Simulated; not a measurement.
# Counting the atoms in a cell of ZnO

ZnO (space group P4₂/mnm, No. 136); a = 5.517 Å and c = 3.241 Å. The picture shows the structure after relaxing cell and atoms with PBEsol.

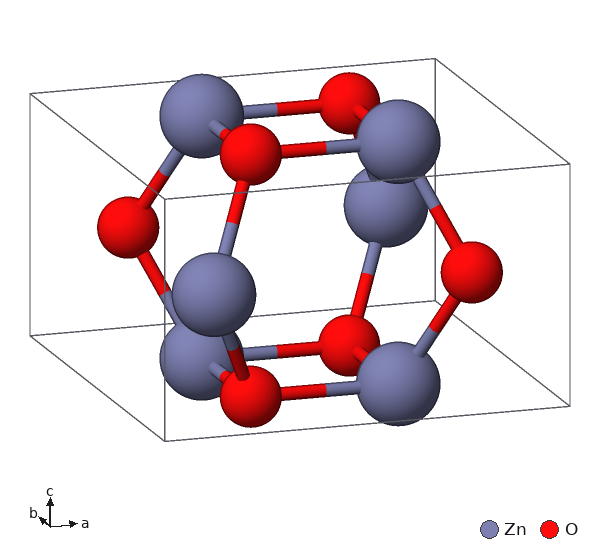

The picture shows more atoms than one cell owns: a corner is shared by eight cells, an edge by four and a face by two. That gives:

| element | place | drawn | share of each | atoms |
| --- | --- | --- | --- | --- |
| Zn | on a face | 4 | 1/2 | 2 |
| Zn | inside | 2 | 1 | 2 |
| O | on a face | 4 | 1/2 | 2 |
| O | inside | 2 | 1 | 2 |

So the cell holds 4 Zn and 4 O, which is four formula units of ZnO.

Its volume is 98.64 Å³ and the atoms in it weigh 325.52 u, so the density is 325.52 × 1.6605 / 98.64 = 5.48 g/cm³.

This is not the usual form of ZnO, which has the space group P6₃mc.

Measured cost: 13 s on 4 threads of Arm Neoverse V2, shared host (cell relaxation, PBEsol, ZnO, 8 atoms, k-mesh 4×4×8, cutoff 600 eV).
